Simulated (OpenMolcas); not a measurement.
# Multiconfigurational calculation, with input and output: V³⁺

- system: V³⁺, among 6 point charges of −1 e at 1.93 Å, tetragonal octahedron (D4h), axial distortion 0.96, whose field is part of the energies.
- method: state-averaged CASSCF, active space 2 electrons in the shell 3d, basis ANO-RCC-VDZP, DKH2 scalar Hamiltonian, spin-orbit coupling by RASSI with atomic mean-field integrals (OpenMolcas)

### Input file
```
&GATEWAY
Coord
1

V 0.0 0.0 0.0
Basis=ANO-RCC-VDZP
Group=XYZ
NoMove
AngMom=0.0 0.0 0.0
AMFI
XField
3 Angstrom 0
1.930000 0.000000 0.000000 -1.000000
0.000000 1.930000 0.000000 -1.000000
0.000000 0.000000 1.852800 -1.000000
&SEWARD
&RASSCF
FileOrb=start.orb
Symmetry=1
Spin=3
nActEl=2 0 0
Inactive=3 6
Ras2=5 0
CIRoot=10 10 1
SDav=10
CIMx=300
Iter=120 100
PrWF=0.3
OrbListing=Nothing
MaxOrb=0
>>> COPY $Project.JobIph JOB001
&RASSCF
FileOrb=start.orb
Symmetry=1
Spin=1
nActEl=2 0 0
Inactive=3 6
Ras2=5 0
CIRoot=15 15 1
SDav=15
CIMx=300
Iter=120 100
PrWF=0.3
OrbListing=Nothing
MaxOrb=0
>>> COPY $Project.JobIph JOB002
&RASSI
NrOfJobIphs=2 10 15
1 2 3 4 5 6 7 8 9 10
1 2 3 4 5 6 7 8 9 10 11 12 13 14 15
IphNames
JOB001
JOB002
EJob
SpinOrbit
DIPRint=1.0
SOCoupling=1000.0
Subsets=2
Property=9
'ANGMOM' 1 'ANGMOM' 2 'ANGMOM' 3 'MLTPL  1' 1 'MLTPL  1' 2 'MLTPL  1' 3
'AMFI' 1 'AMFI' 2 'AMFI' 3
SOProperty=3
'ANGMOM' 1 'ANGMOM' 2 'ANGMOM' 3
```

The file start.orb holds starting orbitals from an earlier step. A driver script formed the levels outside the program, from RASSI's spin-orbit matrix and the active-space energies, averaged over the components of each term or state.

Hardware: 1 thread of Arm Neoverse V1, 24 GiB of memory available, shared host.

Run as:
```bash
OMP_NUM_THREADS=1 MOLCAS_MEM=1689 MOLCAS_PROJECT=a pymolcas a.inp > a.log  # once for each step of the input, in one work folder
```

### Log (extracts)
```
--- SEWARD ---
Basis set label: V.ANO-RCC...5S4P2D1F.

      Electronic valence basis set:
      ------------------
      Associated Effective Charge  23.000000 au
      Associated Actual Charge     23.000000 au
      Nuclear Model: Point charge

      Shell  nPrim  nBasis  Cartesian Spherical Contaminant
         s      21       5        X
         p      15       4        X
         d      10       2                 X
         f       6       1                 X
                  Relativistic Douglas-Kroll-Hess integrals:
                    - DKH order of Hamiltonian: 2
                    - DKH order of Properties : 0
                  Atomic mean-field integrals
--- RASSCF ---
Wave function specifications:
      -----------------------------

      Number of closed shell electrons          18
      Number of electrons in active shells       2
      Max number of holes in RAS1 space          0
      Max nr of electrons in RAS3 space          0
      Number of inactive orbitals                9
      Number of active orbitals                  5
      Number of secondary orbitals              20
      Spin quantum number                      1.0
      State symmetry                             1
Orbital specifications:
      -----------------------

      Symmetry species                           1   2
                                                ag  au
      Frozen orbitals                            0   0
      Inactive orbitals                          3   6
      Active orbitals                            5   0
      RAS1 orbitals                              0   0
      RAS2 orbitals                              5   0
      RAS3 orbitals                              0   0
      Secondary orbitals                         7  13
      Deleted orbitals                           0   0
      Number of basis functions                 15  19
      Number of CSFs                            10
      Number of root(s) required                10
      Iter CI   SX   CI       RASSCF       Energy    max ROT     max BLB   max BLB  Level Ln srch  Step   QN
          iter iter root      energy       change     param      element    value   shift minimum  type update
 Nr of preliminary CI iterations:   1
        1   1    7    0  -951.19846814    0.00E+00   2.20E-01*   6  12 2 -3.29E-01*  0.34   0.00    SX    NO
        2   1    6    0  -951.35776867   -1.59E-01* -1.40E-02    4  10 2  9.34E-02*  0.51   0.00    SX    NO
        3   1    6    0  -951.36179070   -4.02E-03* -8.55E-03    4  10 2  8.96E-03*  0.50   0.00    SX    NO
        4   1    5    0  -951.36201213   -2.21E-04* -1.69E-03    4  10 2  4.11E-03*  0.50   0.00    SX    NO
        5   1    5    0  -951.36202824   -1.61E-05* -7.53E-04    4  10 2  9.42E-04*  0.50   1.38    QN   YES
        6   1    4    0  -951.36202962   -1.37E-06* -1.86E-05    4   7 2 -4.25E-05   0.50   1.00    QN   YES
        7   1    3    0  -951.36202962   -1.69E-09   4.76E-06    5   8 2 -8.66E-06   0.50   1.20    QN   YES
      Convergence after  7 iterations
        8   1    3    0  -951.36202962   -1.01E-10   4.76E-06    6  12 2 -5.98E-07   0.50   1.20    QN   YES
      Natural orbitals and occupation numbers for root  1
      sym 1:   0.941510   0.941510  -0.000000   0.058490   0.058490
      Natural orbitals and occupation numbers for root  2
      sym 1:   0.941510  -0.000000   0.058490   0.941510   0.058490
      Natural orbitals and occupation numbers for root  3
      sym 1:   0.159210   0.840790   0.000000   0.840790   0.159210
::    RASSCF root number  1 Total energy:   -951.39518512
::    RASSCF root number  2 Total energy:   -951.39518512
::    RASSCF root number  3 Total energy:   -951.39388151
::    RASSCF root number  4 Total energy:   -951.38159662
::    RASSCF root number  5 Total energy:   -951.38159662
::    RASSCF root number  6 Total energy:   -951.38021463
::    RASSCF root number  7 Total energy:   -951.36461971
::    RASSCF root number  8 Total energy:   -951.31294566
::    RASSCF root number  9 Total energy:   -951.30753559
::    RASSCF root number 10 Total energy:   -951.30753559
--- RASSCF ---
Wave function specifications:
      -----------------------------

      Number of closed shell electrons          18
      Number of electrons in active shells       2
      Max number of holes in RAS1 space          0
      Max nr of electrons in RAS3 space          0
      Number of inactive orbitals                9
      Number of active orbitals                  5
      Number of secondary orbitals              20
      Spin quantum number                      0.0
      State symmetry                             1
Orbital specifications:
      -----------------------

      Symmetry species                           1   2
                                                ag  au
      Frozen orbitals                            0   0
      Inactive orbitals                          3   6
      Active orbitals                            5   0
      RAS1 orbitals                              0   0
      RAS2 orbitals                              5   0
      RAS3 orbitals                              0   0
      Secondary orbitals                         7  13
      Deleted orbitals                           0   0
      Number of basis functions                 15  19
      Number of CSFs                            15
      Number of root(s) required                15
      Iter CI   SX   CI       RASSCF       Energy    max ROT     max BLB   max BLB  Level Ln srch  Step   QN
          iter iter root      energy       change     param      element    value   shift minimum  type update
 Nr of preliminary CI iterations:   1
        1   1    4    0  -951.28968681    0.00E+00   1.40E-02    8  15 1 -6.46E-03*  0.50   0.00    SX    NO
        2   1    5    0  -951.29030467   -6.18E-04* -2.14E-03    6  12 2 -6.50E-03*  0.49   0.00    SX    NO
        3   1    5    0  -951.29034437   -3.97E-05*  8.28E-04    6  12 2 -1.25E-03*  0.49   0.00    SX    NO
        4   1    4    0  -951.29034776   -3.40E-06*  2.28E-04    6  12 2 -4.31E-04*  0.49   0.00    SX    NO
        5   1    4    0  -951.29034807   -3.05E-07*  9.83E-05    6  12 2 -1.19E-04*  0.49   1.43    LS   YES
        6   1    4    0  -951.29034810   -3.06E-08* -1.18E-05    4  10 2  1.65E-05   0.49   1.00    QN   YES
        7   1    3    0  -951.29034810   -3.21E-10   8.14E-06    6   9 2  2.97E-06   0.49   1.34    QN   YES
      Convergence after  7 iterations
        8   1    3    0  -951.29034810   -5.05E-11   8.14E-06    6  12 2 -9.99E-07   0.49   1.34    QN   YES
      Natural orbitals and occupation numbers for root  1
      sym 1:   0.721089  -0.000000   0.721089   0.278911   0.278911
      Natural orbitals and occupation numbers for root  2
      sym 1:  -0.000000   0.721089   0.278911   0.278911   0.721089
      Natural orbitals and occupation numbers for root  3
      sym 1:  -0.000000   0.335471   0.664529   0.335471   0.664529
::    RASSCF root number  1 Total energy:   -951.32943080
::    RASSCF root number  2 Total energy:   -951.32943080
::    RASSCF root number  3 Total energy:   -951.32729497
::    RASSCF root number  4 Total energy:   -951.32608308
::    RASSCF root number  5 Total energy:   -951.32323071
::    RASSCF root number  6 Total energy:   -951.29371275
::    RASSCF root number  7 Total energy:   -951.29371275
::    RASSCF root number  8 Total energy:   -951.29159676
::    RASSCF root number  9 Total energy:   -951.28931588
::    RASSCF root number 10 Total energy:   -951.28615331
::    RASSCF root number 11 Total energy:   -951.28215607
::    RASSCF root number 12 Total energy:   -951.28215607
::    RASSCF root number 13 Total energy:   -951.27874654
::    RASSCF root number 14 Total energy:   -951.27669010
::    RASSCF root number 15 Total energy:   -951.14551089
--- RASSI ---
SPIN-FREE ENERGIES:
  (Shifted by EMIN (a.u.) =       -951.3951851248)

 SF State       Relative EMIN(au)   Rel lowest level(eV)    D:o, cm**(-1)      L_eff

     1             0.0000000000        0.0000000000              0.0000         3.0
     2             0.0000000000        0.0000000000              0.0000         3.0
     3             0.0013036127        0.0354731078            286.1099         3.0
     4             0.0135885069        0.3697621099           2982.3325         3.0
     5             0.0135885069        0.3697621099           2982.3325         3.0
     6             0.0149704909        0.4073678103           3285.6430         3.0
     7             0.0305654183        0.8317274027           6708.3339         3.0
    11             0.0657543223        1.7892662627          14431.4057         2.2
    12             0.0657543223        1.7892662627          14431.4057         2.2
    13             0.0678901500        1.8473850933          14900.1656         2.2
    14             0.0691020465        1.8803624790          15166.1462         2.5
    15             0.0719544150        1.9579793788          15792.1687         2.4
     8             0.0822394616        2.2378497554          18049.4755         1.0
    10             0.0876495391        2.3850654624          19236.8503         1.0
     9             0.0876495391        2.3850654624          19236.8503         1.0
    16             0.1014723719        2.7612039050          22270.6114         3.9
    17             0.1014723719        2.7612039050          22270.6114         3.9
    18             0.1035883691        2.8187831230          22735.0191         3.9
    19             0.1058692437        2.8808488809          23235.6132         4.0
    20             0.1090318186        2.9669069293          23929.7182         3.9
    21             0.1130290503        3.0756771440          24807.0091         4.0
    22             0.1130290503        3.0756771440          24807.0091         4.0
    23             0.1164385884        3.1684554042          25555.3163         3.7
    24             0.1184950225        3.2244138250          26006.6514         3.8
    25             0.2496742382        6.7939821325          54797.1614         0.3
     Dipole printing threshold changed to   1.00000000E+00
Eigenvalues of complex Hamiltonian:
   -----------------------------------
  (Shifted by EMIN (a.u.) =       -951.3951851248)

 SO State       Relative EMIN(au)   Rel lowest level(eV)    D:o, cm**(-1)     J-value

     1            -0.0010203639        0.0000000000              0.0000         1.8
     2            -0.0009104166        0.0029918187             24.1306         2.0
     3            -0.0003524614        0.0181745523            146.5877         2.0
     4            -0.0003524614        0.0181745523            146.5877         2.0
     5            -0.0001076589        0.0248359690            200.3156         1.9
     6             0.0007652672        0.0485894980            391.9007         2.2
     7             0.0015003655        0.0685925409            553.2362         3.2
     8             0.0015003655        0.0685925409            553.2362         3.2
     9             0.0020076454        0.0823963298            664.5712         3.3
    10             0.0133665746        0.3914885388           3157.5680         2.5
    11             0.0133805437        0.3918686574           3160.6339         2.5
    12             0.0135004561        0.3951316415           3186.9516         2.7
    13             0.0135004561        0.3951316415           3186.9516         2.7
    14             0.0137808134        0.4027605525           3248.4829         2.5
    15             0.0139121504        0.4063344134           3277.3081         2.7
    16             0.0150451837        0.4371658213           3525.9801         2.8
    17             0.0150451837        0.4371658213           3525.9801         2.8
    18             0.0152090967        0.4416261196           3561.9549         3.0
    19             0.0306628742        0.8621448302           6953.6670         2.8
    20             0.0306669451        0.8622556049           6954.5605         2.6
    21             0.0306669451        0.8622556049           6954.5605         2.6
    22             0.0657128766        1.8159039823          14646.2534         1.9
    23             0.0657128766        1.8159039823          14646.2534         1.9
    24             0.0678436437        1.8738851079          15113.9027         1.2
    25             0.0690041990        1.9054654273          15368.6151         2.2
    26             0.0718577844        1.9831154429          15994.9047         1.6
    27             0.0822001640        2.2645459268          18264.7947         1.4
    28             0.0822380380        2.2655765314          18273.1071         1.2
    29             0.0822380380        2.2655765314          18273.1071         1.2
    30             0.0871660022        2.3996732699          19354.6702         1.0
    31             0.0872803532        2.4027849193          19379.7673         1.3
    32             0.0877306667        2.4150385741          19478.5997         1.4
    33             0.0877306667        2.4150385741          19478.5997         1.4
    34             0.0882152818        2.4282256219          19584.9604         1.0
    35             0.0882436835        2.4289984709          19591.1939         1.0
    36             0.1014920269        2.7895042609          22498.8692         2.8
    37             0.1014920269        2.7895042609          22498.8692         2.8
    38             0.1036065809        2.8470442056          22962.9601         3.4
    39             0.1058786824        2.9088712386          23461.6288         1.6
    40             0.1090478667        2.9951091368          24157.1843         2.0
    41             0.1130386767        3.1037046069          25033.0659         3.8
Weights of the five most important spin-orbit-free states for each spin-orbit state.

 SO State  Total energy (au)           Spin-free states, spin, and weights
 -------------------------------------------------------------------------------------------------------
    1        -0.001020       1 1.0  0.4947    2 1.0  0.4947    6 1.0  0.0066    4 1.0  0.0018    5 1.0  0.0018
    2        -0.000910       2 1.0  0.4978    1 1.0  0.4978    5 1.0  0.0021    4 1.0  0.0021   13 0.0  0.0002
    3        -0.000352       2 1.0  0.8197    3 1.0  0.1532    1 1.0  0.0227    6 1.0  0.0033    4 1.0  0.0009
    4        -0.000352       1 1.0  0.8197    3 1.0  0.1532    2 1.0  0.0227    6 1.0  0.0033    5 1.0  0.0009
    5        -0.000108       3 1.0  0.4048    1 1.0  0.2908    2 1.0  0.2908    4 1.0  0.0067    5 1.0  0.0067
    6         0.000765       2 1.0  0.4975    1 1.0  0.4975    5 1.0  0.0025    4 1.0  0.0025   19 0.0  0.0001
    7         0.001500       3 1.0  0.8401    2 1.0  0.0778    1 1.0  0.0758    4 1.0  0.0028    5 1.0  0.0028
    8         0.001500       3 1.0  0.8401    1 1.0  0.0778    2 1.0  0.0758    5 1.0  0.0028    4 1.0  0.0028
    9         0.002008       3 1.0  0.5837    1 1.0  0.2072    2 1.0  0.2072    5 1.0  0.0009    4 1.0  0.0009
   10         0.013367       5 1.0  0.4606    4 1.0  0.4606    6 1.0  0.0775    2 1.0  0.0006    1 1.0  0.0006
   11         0.013381       4 1.0  0.4944    5 1.0  0.4944    7 1.0  0.0065    1 1.0  0.0021    2 1.0  0.0021
   12         0.013500       5 1.0  0.9288    6 1.0  0.0595    3 1.0  0.0061    7 1.0  0.0049   12 0.0  0.0004
```

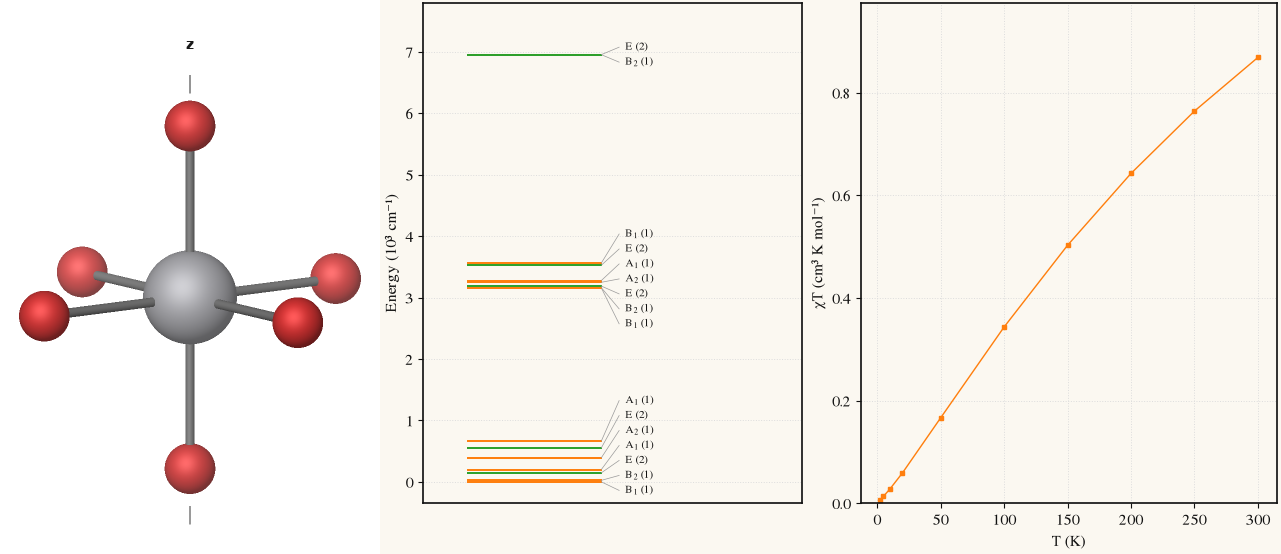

Figure 1. V³⁺ (3d²) among 6 point charges of −1 e at 1.93 Å, arranged as: tetragonal octahedron (D4h), axial distortion 0.96, with its levels and susceptibility. Labels give the representation in O, Td, D4 or D3 as the site allows (double group for half-integer spin) where it could be assigned and, in brackets, the degeneracy; spin-free states, where drawn, share the zero of the spin-orbit levels. Powder susceptibility by Van Vleck's formula. The ground level is B₁, non-degenerate, 100 % from states of spin multiplicity 3. The next level lies at 24 cm⁻¹ (B₂). χT is 0.00534 cm³ K mol⁻¹ at 2 K and 0.869 at 300 K, an effective moment of 2.64 μB.

### Summary

- outcome: converged
- energy of the lowest spin-free term: −951.39519 hartree
- energy of the lowest spin-orbit level: −951.39621 hartree
- largest spread among components of a term: 0.0 cm⁻¹
- wall time: 5 s

### Notes

Without dynamic correlation the splittings between terms come out too large, often by 20 to 50 %. To bear in mind: point charges lack covalency, field too small at true ligand charges.
